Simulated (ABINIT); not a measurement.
# Excitons of InS (Pnnm) on ever denser meshes, part 3 of 3

Aim: follow the lowest exciton of InS (Pnnm) as the mesh is refined.

ABINIT 10.8.3; LDA and many-body steps on it, plane waves. Known limits of the many-body steps: not at the basis limit; no spin-orbit coupling; coarse k mesh; bindings not settled in the k mesh.

So far. Step 11 (Empty states on the mesh, 4×2×6 mesh, 76 bands): On this mesh the gap is 0.850 eV.

The database entry behind the starting cell differs from later determinations by our own check (old, unrefined inner coordinates), so it need not match the best structure at ambient conditions.

## (13) Window without empty bands

Level of this step: Bethe-Salpeter equation on LDA with a scissors shift, plane waves, norm-conserving pseudopotentials (ABINIT).

Input file run.abi:

```
acell 3*1.0 Angstrom
rprim 
  4.443000000000 0.000000000000 0.000000000000
  0.000000000000 10.642000000000 0.000000000000
  0.000000000000 0.000000000000 3.940000000000
ntypat 2
znucl 49 16
natom 8
typat 1 1 1 1 2 2 2 2
xred 
  0.125000000000 0.121000000000 0.000000000000
  0.875000000000 0.879000000000 0.000000000000
  0.625000000000 0.379000000000 0.500000000000
  0.375000000000 0.621000000000 0.500000000000
  0.995000000000 0.355000000000 0.000000000000
  0.005000000000 0.645000000000 0.000000000000
  0.495000000000 0.145000000000 0.500000000000
  0.505000000000 0.855000000000 0.500000000000
pp_dirpath "pseudos"
pseudos "In.upf, S.upf"
ecut 33
ngkpt 4 1 4
nshiftk 1
shiftk 0 0 0
kptopt 1
chksymbreak 0
istwfk *1
occopt 1
irdwfk 1
optdriver 99
bs_calctype 1
mbpt_sciss 0.833 eV
bs_loband 47
nband 54
bs_exchange_term 1
bs_coulomb_term 11
bs_coupling 0
bs_algorithm 1
bs_freq_mesh 0 6 0.05 eV
zcut 0.15 eV
ecuteps 3.5
ecutwfn 16.5
inclvkb 2
irdscr 1
indata_prefix "in"
outdata_prefix "out"
tmpdata_prefix "tmp"
```

On the command line:

```bash
OMP_NUM_THREADS=1 mpirun -n 4 abinit run.abi > log
```

Numbers of over 12 decimals in the logs are rounded to 6 here.

Output:

```text
.Version 10.8.3 of ABINIT. v10.8.2 released Aug 2026.

 Symmetries : space group Pn n m (# 58); Bravais oP (primitive ortho.)
================================================================================
 Values of the parameters that define the memory need of the present run
     intxc =       0    ionmov =       0      iscf =       7    lmnmax =       6
     lnmax =       6     mgfft =      75  mpssoang =       3    mqgrid =    3678
     natom =       8  nloc_mem =       1    nspden =       1   nspinor =       1
    nsppol =       1      nsym =       8    n1xccc =    2501    ntypat =       2
    occopt =       1   xclevel =       1
-    mband =          54        mffmem =           1         mkmem =           3
       mpw =        4042          nfft =       72000          nkpt =           9
================================================================================
  Rough estimation (10% accuracy) of disk space for files :
================================================================================

--------------------------------------------------------------------------------
------------- Echo of variables that govern the present computation ------------
--------------------------------------------------------------------------------
 -outvars: echo values of preprocessed input variables --------
            acell      1.8897261259E+00  1.8897261259E+00  1.8897261259E+00 Bohr

     bs_algorithm           1
     bs_freq_mesh      0.00000000E+00  2.20495933E-01  1.83746611E-03 Hartree
        bs_loband          47
      chksymbreak           0
             ecut      1.65000000E+01 Hartree
          ecuteps      3.50000000E+00 Hartree
          ecutwfn      1.65000000E+01 Hartree
-          fftalg         312
           irdscr           1
[...]
- 49.00000  21.00000  180309                  znucl, zion, pspdat
12 -1012 2 -1 1894                            pspcod,pspxc,lmax,lloc,mmax
     nproj     2     2     2
  pspatm : epsatm=   33.93291270
         --- l  ekb(1:nproj) -->
[...]
pspatm: atomic psp has been read  and splines computed

- S Generated using ONCVPSP code by D. R. Hamann
- 16.00000   6.00000  180309                  znucl, zion, pspdat
12 -1012 2 -1 1132                            pspcod,pspxc,lmax,lloc,mmax
     nproj     2     2     2
  pspatm : epsatm=    8.64647033
         --- l  ekb(1:nproj) -->
[...]
1    3.264508    0.889325
             2   -2.858321   -0.603195
 pspatm: atomic psp has been read  and splines computed

   1.83942935E+04                                ecore*ucvol(ha*bohr**3)
--------------------------------------------------------------------------------

 ==== K-mesh for the wavefunctions ====
 Number of points in the irreducible wedge :     9
 Reduced coordinates and weights :

     1)     0.00000000E+00  0.00000000E+00  0.00000000E+00       0.06250
     2)     2.50000000E-01  0.00000000E+00  0.00000000E+00       0.12500
     3)     5.00000000E-01  0.00000000E+00  0.00000000E+00       0.06250
[...]
Together with  8 symmetry operations and time-reversal symmetry
 yields    16 points in the full Brillouin Zone.

 ==== Q-mesh for the screening function ====
 Number of points in the irreducible wedge :     9
 Reduced coordinates and weights :

[...]
8)     2.50000000E-01  0.00000000E+00  5.00000000E-01       0.12500
     9)     5.00000000E-01  0.00000000E+00  5.00000000E-01       0.06250

 Together with  8 symmetry operations and time-reversal symmetry
 yields    16 points in the full Brillouin Zone.

--- !ERROR
message: |
    BSp%nbnds cannot be smaller than homo
    while BSp%nbnds = 54 and Dtset%nelect =   108.00

--- !ERROR
message: |
    BSp%nbnds cannot be smaller than homo
    while BSp%nbnds = 54 and Dtset%nelect =   108.00

--- from the log ---
BSp%nbnds cannot be smaller than homo
    while BSp%nbnds = 54 and Dtset%nelect =   108.00
```

Wall time 2.5 s (4 MPI ranks of Arm Neoverse V1, shared host); peak memory 0.06 GiB.

The run stopped with an error after 2.5 s.

The program's words: BSp%nbnds cannot be smaller than homo while BSp%nbnds = 54 and Dtset%nelect =   108.00

The fault put into this input: window without empty bands.

## (14) The runs together

Times are wall times on 4 MPI ranks of Arm Neoverse V1, shared host, good to a factor of about two.

```tsv
run	mesh	transitions	broadening (eV)	direct gap (eV)	lowest state (eV)	binding (eV)	mesh cell's term (eV)	tallest peak (eV)	height	time
excitons	4×1×4	2496	0.15	2.885	2.605	0.279	0.336	4.15	15.8	4.7 min
triplet (no exchange term)	4×1×4	1280	0.15	2.885	2.550	0.334	0.336	-	-	81 s
beyond Tamm-Dancoff	4×1×4	1152	0.15	2.885	2.610	0.275	0.336	4.15	14.9	2.7 min
model screening	4×1×4	2496	0.15	2.885	-	-	0.336	4.15	15.8	3.7 min
denser, shifted k mesh (4×2×4)	4×2×4	4992	0.15	2.349	-	-	0.267	2.95	16.7	13 min
denser, shifted k mesh (4×2×6)	4×2×6	6912	0.15	2.320	-	-	0.233	3.00	17.3	24 min
```

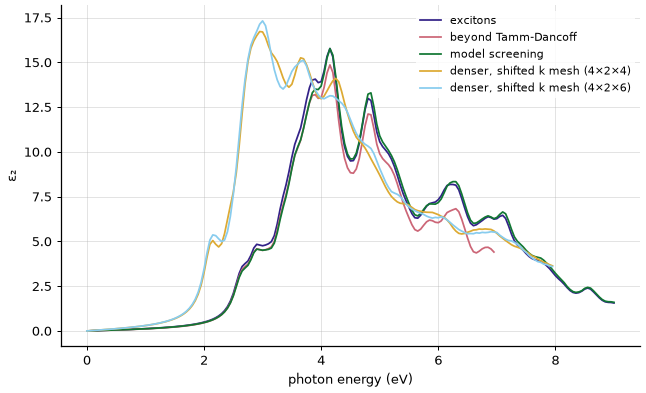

The spectra of the runs.

## (15) Results

| Quantity | Value |
| --- | --- |
| excitons | lowest state 2.605 eV (not settled in the k mesh) |
| triplet (no exchange term) | lowest state 2.550 eV (not settled in the k mesh) |
| beyond Tamm-Dancoff | lowest state 2.610 eV (not settled in the k mesh) |
| model screening | tallest peak 4.2 eV |
| denser, shifted k mesh (4×2×4) | tallest peak 3.0 eV |
| denser, shifted k mesh (4×2×6) | tallest peak 3.0 eV |

On the 4×1×4 mesh the lowest exciton lies at 2.605 eV, 0.279 eV below the direct gap; one cell of the mesh carries a screened Coulomb term of 0.34 eV by a cubic estimate, rough for this lattice, so this binding is not shown settled. Triplet (no exchange term), against «excitons (4×1×4)»: the lowest state moves by −0.055 eV (keys changed: bs_loband, nband, bs_exchange_term and bs_freq_mesh). Triplets are dark. Beyond Tamm-Dancoff, against «excitons (4×1×4)»: the lowest state stays within 0.01 eV (keys changed: bs_loband, nband, bs_coupling and bs_freq_mesh). Model screening, against «excitons (4×1×4)»: the tallest peak stays (keys changed: bs_coulomb_term, bs_algorithm, irdscr, mdf_epsinf, irdden, bs_haydock_niter and bs_haydock_tol). Denser, shifted k mesh (4×2×4), against «model screening (4×1×4)»: the tallest peak goes from 4.15 eV to 2.95 eV (keys changed: ngkpt, shiftk, kptopt, bs_freq_mesh and ecuteps). Denser, shifted k mesh (4×2×6), against «denser, shifted k mesh (4×2×4)»: the tallest peak goes from 2.95 eV to 3.00 eV (keys changed: ngkpt, bs_loband and the band window). For «beyond Tamm-Dancoff» the program prints the energy to 0.01 eV alone, so further digits and smaller shifts mean nothing. A rigid shift treats all transitions alike. In the G0W0 table the openings from the upper filled bands to the empty bands at the same k run from +0.78 to +1.08 eV (median +0.81), where the shift is +0.83 eV, so peaks stand off by such differences. Lines within a few meV of each other can be one level split by numerical noise, or distinct levels. Screening is static and electronic alone, and only transitions inside the band window count. The 4×1×4 mesh is coarse for this cell, which bears on the long-range parts of exchange and screening. The many-body steps are scalar-relativistic: spin-orbit coupling is not in them.

[Paths, hosts, dates, memory and timing lines, banners, echoed tables and standing remarks are left out of the program output.]

[Logs are printed without paths, hosts, clocks, repeated set-up lines and the standing remarks that a program may print on its own settings, such as how far it seeks lower states.]

[Runs of the session that timed out or met a known fault of the program may be left out.]

[Hosts, paths, dates, database ids (printed as entryN), source tags and the programs' standing remarks are cut or masked in the printed files.]

[G0W0 gaps are taken among the corrected bands and points alone; a level outside them can change the order at an edge.]

[Where the unnamed code stands beside ABINIT at settings called matched, ABINIT's density can come from a denser mesh and the files from another edition; pairs whose starting gaps differed by over 0.03 eV were left out, so agreement reads better than it is.]
